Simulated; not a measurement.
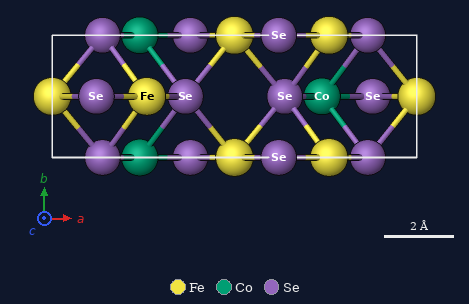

*The structure as given in the input (ball-and-stick view of the cell 2 times as large as that of the calculation, set on its symmetry axes, along the c axis). An atom can appear more than once, as a periodic image.*

# Single-point calculation, with input and output: Fe₂CoSe₄

Fe₂CoSe₄ (Cm, 7 atoms in the cell), computed with DFT LDA, scalar-relativistic, plane waves, PAW, spin-polarised.

The structure derives from a Materials Project entry. Figures and captions count atoms from 1; the log counts them from 0 in places.

Log
```
Warning: the band count 67 (scf.n_extra_bands) hosts the net moment |M| = 2.5200 μB (N_el = 113) but caps the reachable moment at 2·n_bands − N_el = 21.0000 μB, below the 70 bands that the automatic rule leaves for it — a moment growing past the seed, or the majority channel's smearing tail, pins there with fewer empty majority states than that count leaves; raise or omit scf.n_extra_bands unless the cap is intended
Warning: checkpoint.read: spin seed differs: saved 66f1066a2025…, current 2b515c80abfe…; the loaded state replaces the seed-built initial guess (but the starting_ns of a DFT+U solve that opens without the state's occupation matrices), so the run may converge into the producing seed's basin, or, where the symmetry group that follows from this deck's starting moments and starting_ns does not hold the saved magnetisation, lose that magnetisation at its first build. Where atoms have moved since the state was saved, this difference can also decide whether moments are moved with them. A self-consistent run of this deck without the state starts from its starting moments and, under a DFT+U term, its starting_ns
scf.n_extra_bands = 10 over 57 filled bands (N_el = 113.0): the run solves 67 bands
Engine: dft, x86_64-unknown-linux-gnu
Pseudopotentials: kind: paw
Pseudopotential: Fe, paw, valence charge 16, recommended cutoff 420 eV (normal), Fe.paw
Pseudopotential: Co, paw, valence charge 17, recommended cutoff 420 eV (normal), Co.paw
Pseudopotential: Se, paw, valence charge 16, recommended cutoff 420 eV (normal), Se.paw
Functional definition: SPW92
  exchange = slater_x
  correlation = pw_c
Crystal: 7 atoms, lattice volume = 116.004 Å³
Basis set: ecut = 420 eV, 2257 PW (Γ)
Bands: 67, of which v1, the nominal top of the filled ones, is band 57 counted from 1 (56 counted from 0)
Symmetry: 2 space group operations
Space group: Cm (ITA 8), of the structure as read, at distance tolerance 4.9e-5 Å
Magnetic group: BNS 8.32 (UNI 39), of the structure as read, at distance tolerance 4.9e-5 Å
k-points: 114 of 384 (time reversal used)
Non-local potential: Fe, projectors of the file, l = 0: 3, l = 1: 2, l = 2: 3, l = 3: 1
Non-local potential: Co, projectors of the file, l = 0: 3, l = 1: 2, l = 2: 3, l = 3: 1
Non-local potential: Se, projectors of the file, l = 0: 2, l = 1: 2, l = 2: 3, l = 3: 1
PAW form: soft (Blöchl's): semilocal exchange-correlation on the pseudo side does not see the compensation charge
PAW frozen core: Fe, regenerated for the run's functional, and the local potential with it (the file was generated under x = pbe(κ = 0.804, μ = 0.2195149727645171), c = pbe(β = 0.06672455060314922))
PAW frozen core: Co, regenerated for the run's functional, and the local potential with it (the file was generated under x = pbe(κ = 0.804, μ = 0.2195149727645171), c = pbe(β = 0.06672455060314922))
PAW frozen core: Se, regenerated for the run's functional, and the local potential with it (the file was generated under x = pbe(κ = 0.804, μ = 0.2195149727645171), c = pbe(β = 0.06672455060314922))
PAW one-centre angular grid: Fe, 590 points (default); XC on 64 Gauss nodes
PAW one-centre angular grid: Co, 590 points (default); XC on 64 Gauss nodes
PAW one-centre angular grid: Se, 590 points (default); XC on 64 Gauss nodes
Initial density: read from a saved state, or passed on in memory by an earlier SCF of this step, an earlier step, the calling program or the single point that the run made first
Stability of the state it starts from, as read at its close in the collinear treatment: not read negative (Ritz values of 1 − χ₀K, real part plus size of imaginary part, from 0.67 to 1.1, by its mixing steps under the symmetry group of the SCF that read it); its run was given moments
Starting moments: Σ|m| = 2.6 μB on 5 of 7 sites; this step starts from the density that it was given
Initial wavefunctions: pseudopotential atomic-orbital guess
Functional: x = slater, c = lda
iter 1 solved again at ethr=1.64e-7 eV; its pass at ethr=3.10e-3 eV (dr2=1.85e-4 eV) is discarded
SCF iter   1: F=—  HF=-35437.752915 eV  |F-HF|=—  |Δ(HF+E_count)|=         —  Δρ=1.16e-6 (↑8.21e-7 ↓1.16e-6)  dr2=4.05e-9  dr2_m=1.46e-10  M=2.576 μB ∫|m|=2.946 μB  β_m=0.30  ethr=1.64e-7  ⟨swp⟩=3.0  Hψ=93698  notcnv=0
eigensolver tolerance schedule: the retry pair's looser diagonalisation over-reported the residual by 45777.76 of it (diagonalisation noise at an unbounded share of the residual, at the tolerance the schedule requests for it); recorded, not acted on — ethr = c·dr2/N_el stays at c = 1.0e-1
preconditioner: auto → Kerker (q_TF=auto, 2.716 Å⁻¹)  [metal: Δε(μ)=0.001 eV  Ē_g=7.576 eV  σ=0.050 eV  W_gap=0.01  n_scr=38 (ndim 8)  ℏωp=24.1 eV  f_vac=0.023  D(μ)=6.78/eV (n_scr^D=70)]
spin=Collinear: Kerker preconditioning applied to the charge; magnetization (m = ρ↑ − ρ↓) channel mixes plain (no charge-response kernel on spin).
SCF iter   2: F=—  HF=-35437.752919 eV  |F-HF|=—  |Δ(HF+E_count)|=   3.75e-6  Δρ=3.01e-6 (↑1.41e-6 ↓3.01e-6)  dr2=2.76e-8  dr2_m=9.05e-10  M=2.576 μB ∫|m|=2.946 μB  β_m=0.30  ethr=3.59e-12  ⟨swp⟩=7.0  Hψ=63750  notcnv=0
SCF iter   3: F=-35437.752919 eV  HF=-35437.752919 eV  |F-HF|=3.81e-9  |Δ(HF+E_count)|=  5.89e-10  Δρ=1.19e-6 (↑5.19e-7 ↓1.19e-6)  dr2=3.98e-9  dr2_m=1.36e-10  M=2.576 μB ∫|m|=2.946 μB  ethr=3.59e-12  ⟨swp⟩=1.3  Hψ=33223  notcnv=0
SCF 1 converged in 3 iterations: F = -35437.752919 eV  dr2 = 3.98e-9
  greatest PAW one-centre occupation: 1.003 electrons in one spin orbital (limit 2), on the Fe atom at site 0 (counted from 0), in its partial waves of l = 1
NSCF: frozen V_eff on 114 k-points
SCF converged after 3 iterations
Magnetization: 2.5762 μB (57.7881 up, 55.2119 down)
Absolute magnetization: 2.9802 μB (∫|ρ↑−ρ↓|, with the PAW one-centre terms)
Spin contamination: 0.1819 ħ² per cell (⟨S²⟩ above its minimum at these occupations)
Per-site moments (μB) at R_I (Å): [(1.6819820691697156, 1.00471621261042), (0.8708429867017983, 0.9765047662526662), (-0.02844252402886715, 0.9727919728957745), (-0.008585021389855913, 0.9727919728957745), (-0.003582451085979747, 0.9765047662526662), (-0.004425422226601678, 1.0111191872688134), (0.006165669728622416, 1.0174854812358063)]
Free energy (F): -35437.752919 eV
Harris-Foulkes:  -35437.752919 eV  (|F-HF|=3.81e-9)
Internal energy: -35437.744438 eV  (E = F + TS)
E sigma→0 (E₀):  -35437.748678 eV
Entropy (-TS):   -0.008481 eV (-1.212 meV/atom)
Fermi energy:    12.987037 eV
--- Per-component energies (eV) ---
  E_band       = -2207.091893
  E_kinetic    = 1635.720350
  E_local      = -17538.014636  (includes V_loc(G=0)·N_el)
  E_nonlocal   = -1437.670823
  E_hartree    = 8141.030660
  E_xc         = -805.816527
  E_vxc        = -901.369990  (∫ρ·V_xc dr)
  E_paw        = -11380.410543  (= ΣΔE_a)
  E_vpaw       = -247.817816  (= ΣTr[D̂ρ^β])
  E_aug_tail   = -0.000663  (compensation charges beyond the density's cutoff)
  E_ewald      = -14062.673028
  E_core_change = 10.090771  (= ΣΔE_core)
  E_smearing   = -0.008481  (= −TS)
  E_closure    = -0.000000  (closes the sum)
  Σ components = -35437.752919   (vs F -35437.752919, Δ=0.00e0)
--- Forces (eV/Å), atoms counted from 1 ---
  atom   1  Fe     0.01499596     0.00000000    -0.04822536
  atom   2  Fe     0.11414966     0.00000000    -0.07605918
  atom   3  Co    -0.09931068     0.00000000     0.10565020
  atom   4  Se    -0.49829742     0.00000000     0.02757161
  atom   5  Se     0.45614800    -0.00000000     0.00626282
  atom   6  Se     0.06010018    -0.00000000    -0.25125783
  atom   7  Se    -0.04777193     0.00000000     0.23606076
  max |Σ_I F_I| component: 1.38e-5 eV/Å
--- Band table (eV; the first three rows and the last of 228) ---
  k-point 0 ↑: bands = ["-80.9043", "-74.0731", "-73.4353", "-44.7187", "-44.6154", "-44.5648", "-40.6602", "-40.5590", "-40.4042", "-40.0173", "-39.8986", "-39.8366", "-35.5973", "-35.5939", "-35.5817", "-35.5809", "-35.5764", "-35.5691", "-35.5640", "-35.5614", "-35.5515", "-35.5469", "-35.4820", "-35.4742", "-35.4547", "-35.4496", "-35.4488", "-35.4438", "-35.4386", "-35.4374", "-35.4282", "-35.4250", "-2.6050", "-0.6084", "-0.4188", "-0.1752", "5.8251", "6.1560", "6.7571", "8.6206", "8.6382", "9.2803", "9.6925", "9.7109", "9.7523", "10.6306", "11.0982", "11.1517", "11.3972", "11.5438", "11.5851", "11.6137", "12.0263", "12.3226", "12.4751", "12.6319", "12.8640", "13.1706", "13.2825", "13.9796", "14.4713", "15.0662", "15.0666", "17.1652", "17.4355", "17.5646", "18.2700"]
  k-point 1 ↑: bands = ["-80.9043", "-74.0731", "-73.4353", "-44.7187", "-44.6154", "-44.5648", "-40.6602", "-40.5590", "-40.4042", "-40.0173", "-39.8986", "-39.8366", "-35.5973", "-35.5940", "-35.5817", "-35.5809", "-35.5764", "-35.5691", "-35.5640", "-35.5614", "-35.5515", "-35.5469", "-35.4820", "-35.4742", "-35.4547", "-35.4496", "-35.4488", "-35.4438", "-35.4386", "-35.4374", "-35.4282", "-35.4250", "-2.5455", "-0.6405", "-0.4001", "-0.3127", "6.0003", "6.2002", "6.9530", "8.6553", "8.6697", "9.2887", "9.5589", "9.7095", "9.7675", "10.5266", "11.0502", "11.0661", "11.3017", "11.4655", "11.6122", "11.6531", "12.0056", "12.0372", "12.3953", "12.7568", "12.8710", "12.9679", "13.3995", "14.1417", "14.4215", "15.0507", "15.1144", "16.9816", "17.3314", "18.0235", "18.5011"]
  k-point 2 ↑: bands = ["-80.9043", "-74.0731", "-73.4353", "-44.7187", "-44.6154", "-44.5648", "-40.6602", "-40.5590", "-40.4042", "-40.0173", "-39.8986", "-39.8366", "-35.5972", "-35.5940", "-35.5817", "-35.5808", "-35.5764", "-35.5691", "-35.5640", "-35.5614", "-35.5515", "-35.5469", "-35.4820", "-35.4742", "-35.4547", "-35.4497", "-35.4488", "-35.4439", "-35.4386", "-35.4374", "-35.4282", "-35.4250", "-2.3724", "-0.7242", "-0.6400", "-0.3670", "6.1294", "6.7155", "7.4406", "8.7437", "8.7481", "9.3087", "9.3428", "9.6276", "9.7161", "10.2691", "10.7669", "10.8132", "11.2060", "11.3857", "11.5401", "11.6627", "11.7826", "12.0066", "12.0496", "12.4513", "12.6586", "13.2740", "13.6102", "14.2910", "14.5374", "15.0283", "15.1162", "17.0191", "17.7188", "18.2733", "18.9112"]
  k-point 113 ↓: bands = ["-80.9433", "-72.4734", "-72.2139", "-44.7138", "-44.6508", "-44.6496", "-39.0304", "-38.9728", "-38.9618", "-38.7720", "-38.7507", "-38.6973", "-35.5958", "-35.5923", "-35.5842", "-35.5824", "-35.5709", "-35.5677", "-35.5593", "-35.5590", "-35.5513", "-35.5438", "-35.4774", "-35.4735", "-35.4535", "-35.4515", "-35.4494", "-35.4470", "-35.4432", "-35.4392", "-35.4268", "-35.4251", "-0.6870", "-0.6514", "-0.3893", "-0.3110", "5.9502", "6.3105", "7.3213", "7.3686", "9.1886", "9.2483", "9.2838", "9.4251", "9.5900", "9.7236", "10.2692", "10.4224", "11.3406", "11.6241", "12.0425", "12.3967", "12.5763", "12.6261", "12.8052", "12.8706", "13.1193", "13.4150", "13.7573", "14.4805", "14.9219", "15.0827", "15.4173", "16.9667", "17.3553", "18.3472", "18.6204"]
--- Löwdin populations: 7 sites ---
  site symbol       q [e]    m [muB]
     0     Fe     15.5458     1.7154
     1     Fe     15.6275     0.8981
     2     Co     16.5625    -0.0323
     3     Se     16.1397    -0.0167
     4     Se     16.1166    -0.0007
     5     Se     16.1784     0.0114
     6     Se     16.1920     0.0267
  spilling = 0.005643 (of n_electrons = 113.000000)
--- Band densities, each state counted as filled ---
  window                                       electrons  max residual (eV)  cut levels
  e_range: [-0.25, 0.25]             1.179687 + 2.140625             4.8e-5           0
  e_range: [-1.2, 0]                 5.674479 + 6.057292             4.7e-6           0
  e_range: [0, 1.2]                  2.692708 + 4.026042             7.6e-5           0
  e_range: [-7.18, -4.77]            3.869792 + 3.734375             3.3e-6           0
  e_range: [-4.77, -2.39]            7.778646 + 7.218750             4.7e-6           0
  e_range: [-7.19, 2.92]           27.000000 + 27.000000             2.2e-6           0
  e_range: [-15.62, -13.01]          4.000000 + 4.000000             1.1e-6           0
```

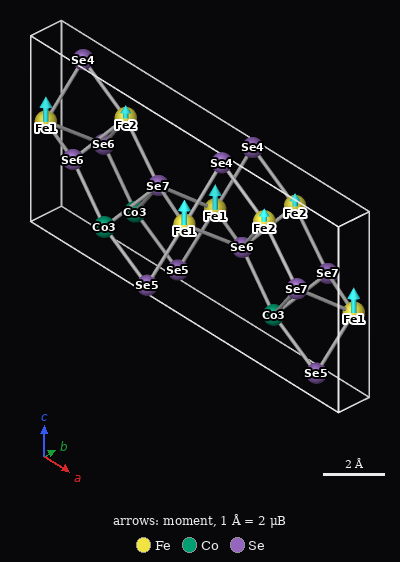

*Magnetic moments of the sites as teal arrows (ball-and-stick view of the cell 2 times as large as that of the calculation, set on its symmetry axes, seen slightly off an axis; atoms are numbered from 1 in the order of the input); small moments hardly show. The run is collinear, so the axis drawn is arbitrary.*

Site moments: Fe1 (1.68 μB); Fe2 (0.87 μB). They are counted near the atoms and needn't add up to the moment of the cell.

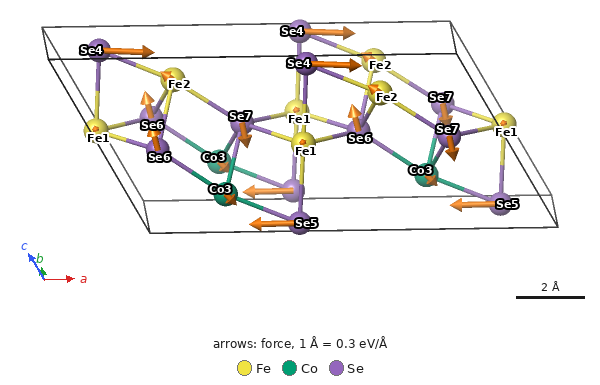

*Forces on the atoms as orange arrows (ball-and-stick view of the cell 2 times as large as that of the calculation, set on its symmetry axes, seen at an oblique angle; atoms are numbered from 1 in the order of the input).*

The largest act on Se4 (0.50 eV/Å); Se5 (0.46 eV/Å); Se6 (0.26 eV/Å); Se7 (0.24 eV/Å). The geometry is not a stationary point of this energy.

This output came from the following input.

Input file
```yaml
crystal:
  lattice:
    - [0.0, 3.546154, 0.0]
    - [-3.016882, 0.0, 5.398485]
    - [6.059619, -1.773077, 0.0]
  atoms:
    - { symbol: Fe, position: [0.500442, 0.503265, 0.000884], spin: 1.68 }
    - { symbol: Fe, position: [0.241141, 0.218297, 0.482282], spin: 0.87 }
    - { symbol: Co, position: [0.760385, 0.783013, 0.52077], spin: -0.03 }
    - { symbol: Se, position: [0.37904, 0.044819, 0.75808], spin: -0.01 }
    - { symbol: Se, position: [0.621594, 0.953995, 0.243188] }
    - { symbol: Se, position: [0.862547, 0.52493, 0.725094] }
    - { symbol: Se, position: [0.13485, 0.471681, 0.2697], spin: 0.01 }
magnetization:
  spin_polarized: true
basis:
  ecutwfc: 420
  fft_grid_basis: typed
kpoints:
  mp_grid: { grid: [8, 6, 8] }
hamiltonian:
  xc: lda
  pseudopotentials: { kind: paw }
scf:
  occupations: { method: gaussian, width: 0.05 }
  n_extra_bands: 10
output:
  forces: true
  stress: false
  eigenvalues: true
  bader: false
  write_density: false
  volumetric_format: npy
  populations: true
  band_densities:
    - { e_range: [-0.25, 0.25] }
    - { e_range: [-1.2, 0.0] }
    - { e_range: [0.0, 1.2] }
    - { e_range: [-7.18, -4.77] }
    - { e_range: [-4.77, -2.39] }
    - { e_range: [-7.19, 2.92] }
    - { e_range: [-15.62, -13.01] }
  dos:
    e_range: [-30, 8]
    de: 0.02
    method: { smearing: { sigma: 0.03, scheme: gaussian } }
    projected: { site_lists: { Co: [Co], Fe: [Fe], Se: [Se] } }
checkpoint:
  read: start.run
  write: ck
  compress: false
  write_wavefunctions: false
  write_every: 100000
```

Command:
```bash
dft run input.yaml --threads 2 --pin off --max-ram 4096MiB --backend cpu --events-out ev --progress --plain --runs-dir out
```

Results in brief

```json
{"quantity": "outcome", "value": "converged"}
{"quantity": "space group (tolerance 0.01 Å)", "value": "Cm (8)"}
{"quantity": "electrons treated", "value": "113"}
{"quantity": "free energy", "value": "−35437.7529 eV"}
{"quantity": "Fermi energy", "value": "12.987 eV"}
{"quantity": "gap on the k-point mesh", "value": "none (metallic)"}
{"quantity": "net moment of the cell", "value": "2.58 μB"}
{"quantity": "integrated absolute moment", "value": "2.98 μB"}
{"quantity": "largest force (length of the vector)", "value": "0.499 eV/Å"}
{"quantity": "hardware", "value": "2 threads of AMD EPYC (Zen 3), 189 GiB of memory available, shared host"}
{"quantity": "wall time", "value": "6 min (CPU time 11 min)"}
{"quantity": "peak memory", "value": "1.3 GiB"}
```

Notes on the run: the state was not tested for a lower one.
